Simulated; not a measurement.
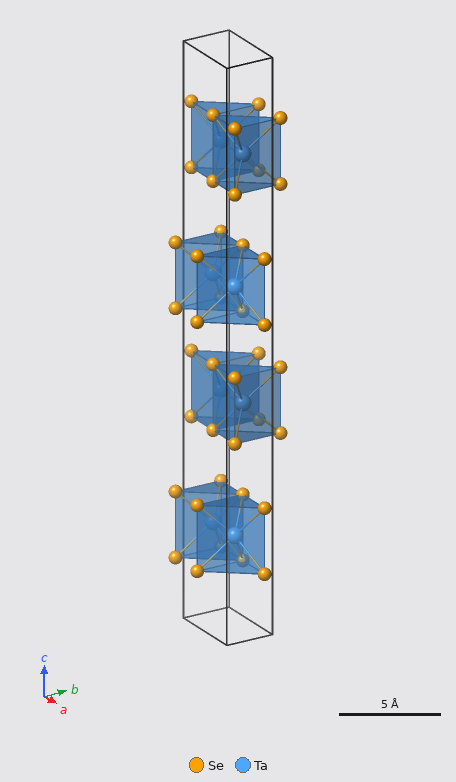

**Figure 1.** The structure as given in the input (polyhedral view of the 2 × 1 repeat of the cell, with the vacuum cut short, seen slightly off an axis; polyhedra are completed across the faces of the cell).

**TaSe$_{2}$: single-point calculation (part 1 of 2)**

- system: TaSe$_{2}$ (slab, 12 atoms in the cell)
- method: DFT PBE+D3(BJ), scalar-relativistic, plane waves, PAW, no spin polarisation

The structure derives from a Materials Project entry.

**What the program printed**
```
scf.n_extra_bands = 6 over 90 filled bands (N_el = 180.0): the run solves 96 bands
Engine: dft, x86_64-unknown-linux-gnu
Pseudopotentials: kind: paw
Pseudopotential: Se, paw, valence charge 16, recommended cutoff 420 eV (normal), Se.paw
Pseudopotential: Ta, paw, valence charge 13, recommended cutoff 420 eV (normal), Ta.paw
Functional definition: PBE
  parameter kappa = 0.804
  parameter beta = 0.06672455060314922
  exchange = pbe_x(kappa = kappa, mu = beta*pi^2/3)
  correlation = pbe_c(beta = beta)
Crystal: 12 atoms, lattice volume = 720.107 Å³
Basis set: ecut = 420 eV, 14049 PW (Γ), exchange–correlation on 48×48×960 points (8 copies of the dense FFT grid, shifted against one another)
Bands: 96, of which v1, the nominal top of the filled ones, is band 90 counted from 1 (89 counted from 0)
Symmetry: 12 space group operations
Space group: P-3m1 (ITA 164), of the structure as read, at distance tolerance 9.0e-5 Å
k-points: 19 of 144
Non-local potential: Se, projectors of the file, l = 0: 2, l = 1: 2, l = 2: 3, l = 3: 1
Non-local potential: Ta, projectors of the file, l = 0: 3, l = 1: 2, l = 2: 2, l = 3: 1
PAW form: soft (Blöchl's): semilocal exchange-correlation on the pseudo side does not see the compensation charge
PAW one-centre angular grid: Se, 590 points (default); XC on 64 Gauss nodes
PAW one-centre angular grid: Ta, 590 points (default); XC on 64 Gauss nodes
Initial density: superposition of atomic densities (neutral atoms: chi_scale 0, normalization atom), corrected by the library's trained network
Initial wavefunctions: pseudopotential atomic-orbital guess
Functional: x = pbe(κ = 0.804, μ = 0.2195149727645171), c = pbe(β = 0.06672455060314922)
SCF iter   1: F=—  HF=-83496.266978 eV  |F-HF|=—  |Δ(HF+E_count)|=         —  Δρ=3.16e-3  dr2=1.53e0  ethr=1.77e-3  ⟨swp⟩=9.2  Hψ=8964  notcnv=0
preconditioner: auto → LDOS  [metal: Δε(μ)=0.012 eV  Ē_g=7.087 eV  σ=0.100 eV  W_gap=0.07  n_scr=114 (ndim 8)  ℏωp=11.4 eV  f_vac=0.637  D(μ)=10.92/eV (n_scr^D=36)  β→1.0]
SCF iter   2: F=—  HF=-83496.261318 eV  |F-HF|=—  |Δ(HF+E_count)|=   5.66e-3  Δρ=1.09e-3  dr2=1.44e-2  ethr=8.48e-4  ⟨swp⟩=1.9  Hψ=2502  notcnv=0  defer=6
SCF iter   3: F=—  HF=-83496.262585 eV  |F-HF|=—  |Δ(HF+E_count)|=   1.27e-3  Δρ=4.11e-4  dr2=3.64e-3  ethr=8.01e-6  ⟨swp⟩=3.7  Hψ=4393  notcnv=0  defer=7
SCF iter   4: F=—  HF=-83496.262300 eV  |F-HF|=—  |Δ(HF+E_count)|=   2.85e-4  Δρ=1.54e-4  dr2=4.01e-4  ethr=2.02e-6  ⟨swp⟩=3.4  Hψ=3236  notcnv=0  defer=6
SCF iter   5: F=—  HF=-83496.262322 eV  |F-HF|=—  |Δ(HF+E_count)|=   2.25e-5  Δρ=7.20e-5  dr2=1.18e-4  ethr=2.23e-7  ⟨swp⟩=3.7  Hψ=3490  notcnv=0  defer=6
SCF iter   6: F=—  HF=-83496.262312 eV  |F-HF|=—  |Δ(HF+E_count)|=   9.89e-6  Δρ=2.26e-5  dr2=1.04e-5  ethr=6.54e-8  ⟨swp⟩=2.8  Hψ=2627  notcnv=0  defer=6
SCF iter   7: F=—  HF=-83496.262030 eV  |F-HF|=—  |Δ(HF+E_count)|=   2.82e-4  Δρ=6.94e-6  dr2=8.95e-7  ethr=5.75e-9  ⟨swp⟩=3.1  Hψ=3309  notcnv=0  defer=6
SCF iter   8: F=—  HF=-83496.262030 eV  |F-HF|=—  |Δ(HF+E_count)|=   1.80e-7  Δρ=3.00e-6  dr2=1.84e-7  ethr=5.56e-11  ⟨swp⟩=19.9  Hψ=20786  notcnv=0
SCF iter   9: F=-83496.262030 eV  HF=-83496.262030 eV  |F-HF|=1.60e-8  |Δ(HF+E_count)|=   5.59e-8  Δρ=7.77e-7  dr2=1.17e-8  ethr=5.56e-11  ⟨swp⟩=12.3  Hψ=15072  notcnv=0
SCF 1 converged in 9 iterations: F = -83496.262030 eV  dr2 = 1.17e-8
  greatest PAW one-centre occupation: 1.000 electrons in one spin orbital (limit 2), on the Se atom at site 9 (counted from 0), in its partial waves of l = 2
NSCF: frozen V_eff on 31 k-points
WARN: The output density's exchange-correlation potential varies sharply where the density is thin. Do not read a vacuum level from v_tot or v_xc, or from such a field of the output density. On a cell that repeats whose density bears no net charge and no dipole along the vacuum's axis use v_es (v_loc + v_h of the components); under efield.dipole_correction with no amplitude use v_es + v_field, which holds any external_charges[].barrier, or the levels of the report's work_function block, which leave it out; under a non-zero efield.amplitude the vacuum is tilted and has no level; on a cell that repeats and bears such a dipole with no correction it is tilted too, and efield.dipole_correction with no amplitude gives each side of its ramp a level where efield: is served; in a cell that repeats whose density bears a net charge (total_charge, or a fill off its count) it is curved and has none; of a slab under crystal.periodic whose density bears no net charge use v_es, which has a level on each side, short of where the two are joined; of another it falls or rises all the way out and has none; of a slab beside external_charges read slab_vacuum_level instead, which it has where they leave it neutral. The grid or the basis barely resolves most such structure, and the values can differ between equally converged runs; as a rule a tighter scf.convergence.dr2_threshold does not remove it. Where the density itself ripples (under the LDA too) a higher basis.ecutwfc lessens it. The files hold the spikes' plane waves up to the density's cutoff. Files: v_tot_of_output_density and the like, and their columns of v_z.tsv (output.write_potential); v_xc_of_output_density and the like, and their columns of v_comp_z.tsv (output.write_potential_components). Measured: with its Gaussian average of σ = 0.25 Å subtracted twice, the exchange-correlation potential is over 0.1 eV at 54 of the grid points where the equally averaged density (valence and model cores) is under 1e-3 e/Å³, and 0.195 eV at the most among them, at an averaged density of 3.0e-10 e/Å³. See output.write_potential in the manual, Limitations
SCF converged after 9 iterations
Free energy (F): -83496.262030 eV
Harris-Foulkes:  -83496.262030 eV  (|F-HF|=1.60e-8)
Internal energy: -83496.208528 eV  (E = F + TS)
E sigma→0 (E₀):  -83496.235279 eV
Entropy (-TS):   -0.053502 eV (-4.459 meV/atom)
Fermi energy:    -5.401287 eV
--- Per-component energies (eV) ---
  E_band       = -6463.588322
  E_kinetic    = 2418.127098
  E_local      = -2711687.799558  (includes V_loc(G=0)·N_el)
  E_nonlocal   = -4709.227655
  E_hartree    = 1353911.113965
  E_xc         = -1711.907025
  E_vxc        = -1607.517424  (∫ρ·V_xc dr)
  E_paw        = -48876.086079  (= ΣΔE_a)
  E_vpaw       = 1300.639813  (= ΣTr[D̂ρ^β])
  E_aug_tail   = -0.003942  (compensation charges beyond the density's cutoff)
  E_ewald      = 1327164.562769
  E_disp       = -4.988101  (pairwise vdW)
  E_smearing   = -0.053502  (= −TS)
  E_closure    = -0.000000  (closes the sum)
  Σ components = -83496.262030   (vs F -83496.262030, Δ=0.00e0)
--- Forces (eV/Å), atoms counted from 1 ---
  atom   1  Se     0.00000000     0.00000000    -0.00038698
  atom   2  Ta    -0.00000000     0.00000000     0.00020750
  atom   3  Se     0.00000000     0.00000000     0.00004672
  atom   4  Se     0.00000000    -0.00000000     0.00043876
  atom   5  Ta     0.00000000    -0.00000000    -0.00015553
  atom   6  Se    -0.00000000    -0.00000000     0.00106861
  atom   7  Se     0.00000000     0.00000000    -0.00106861
  atom   8  Ta    -0.00000000     0.00000000     0.00015553
  atom   9  Se     0.00000000     0.00000000    -0.00043876
  atom  10  Se    -0.00000000    -0.00000000    -0.00004672
  atom  11  Ta     0.00000000    -0.00000000    -0.00020750
  atom  12  Se     0.00000000    -0.00000000     0.00038698
  max |Σ_I F_I| component: 1.39e-17 eV/Å
--- 2D stress c σ (N/m, compression-positive) ---
        0.000963      -0.000000       0.000000
       -0.000000       0.000963       0.000000
        0.000000       0.000000       0.000000
  P = ½ c Tr σ = 0.0010 N/m
--- Band table (eV; the first three rows and the last of 19) ---
  k-point 0: bands = ["-73.4217", "-73.4217", "-73.4101", "-73.4101", "-52.5952", "-52.5952", "-52.5952", "-52.5952", "-52.5821", "-52.5821", "-52.5819", "-52.5819", "-52.5797", "-52.5797", "-52.5797", "-52.5797", "-52.5758", "-52.5758", "-52.5758", "-52.5758", "-52.5723", "-52.5723", "-52.5663", "-52.5663", "-52.5658", "-52.5658", "-52.5593", "-52.5593", "-52.5593", "-52.5593", "-52.5588", "-52.5585", "-52.5514", "-52.5513", "-52.5123", "-52.5123", "-52.5123", "-52.5123", "-52.4877", "-52.4877", "-52.4877", "-52.4877", "-52.4768", "-52.4768", "-39.9270", "-39.9270", "-39.9195", "-39.9195", "-39.8486", "-39.8486", "-39.8486", "-39.8486", "-39.8390", "-39.8390", "-39.8390", "-39.8390", "-19.6843", "-19.5983", "-19.4875", "-19.4049", "-18.5530", "-18.3951", "-18.2427", "-18.1371", "-11.5190", "-11.2212", "-10.8167", "-10.4465", "-7.9795", "-7.3860", "-7.3090", "-7.3090", "-7.2920", "-7.2920", "-7.2714", "-7.2714", "-7.2679", "-7.2679", "-6.6515", "-6.2662", "-6.2662", "-6.2258", "-6.2258", "-6.1871", "-6.1871", "-6.1704", "-6.1704", "-5.9171", "-5.0042", "-4.6128", "-4.3336", "-4.1973", "-2.2015", "-2.2015", "-2.1817", "-2.1817"]
  k-point 1: bands = ["-73.4211", "-73.4211", "-73.4095", "-73.4095", "-52.5952", "-52.5952", "-52.5950", "-52.5950", "-52.5820", "-52.5819", "-52.5819", "-52.5818", "-52.5797", "-52.5797", "-52.5797", "-52.5797", "-52.5758", "-52.5758", "-52.5757", "-52.5757", "-52.5722", "-52.5722", "-52.5664", "-52.5663", "-52.5659", "-52.5658", "-52.5593", "-52.5593", "-52.5593", "-52.5593", "-52.5587", "-52.5584", "-52.5513", "-52.5513", "-52.5123", "-52.5123", "-52.5121", "-52.5121", "-52.4878", "-52.4878", "-52.4877", "-52.4877", "-52.4767", "-52.4767", "-39.9239", "-39.9239", "-39.9164", "-39.9163", "-39.8637", "-39.8637", "-39.8541", "-39.8541", "-39.8520", "-39.8520", "-39.8425", "-39.8425", "-19.5941", "-19.5089", "-19.3986", "-19.3161", "-18.5066", "-18.3520", "-18.2042", "-18.1023", "-11.3985", "-11.1046", "-10.7027", "-10.3316", "-8.0772", "-7.6580", "-7.6302", "-7.6176", "-7.5992", "-7.5060", "-7.2354", "-7.2146", "-7.1908", "-7.1842", "-6.9429", "-6.6751", "-6.4380", "-6.3945", "-6.3536", "-6.3352", "-6.2695", "-6.2594", "-6.1722", "-5.8062", "-5.0153", "-4.7189", "-4.5177", "-4.4302", "-2.3469", "-2.3310", "-2.2942", "-2.2913"]
```

The run behind this (12 atoms in its input) took 20 s of wall time on 8 threads of Intel Xeon Platinum 8375C (Ice Lake), with a peak memory of 3.7 GiB. Command: `dft run input.yaml --threads 8 --pin off --max-ram 22528MiB --backend cpu --events-out ev --progress --plain --runs-dir out`. The host was shared, so the time is rough. The program was a development build.
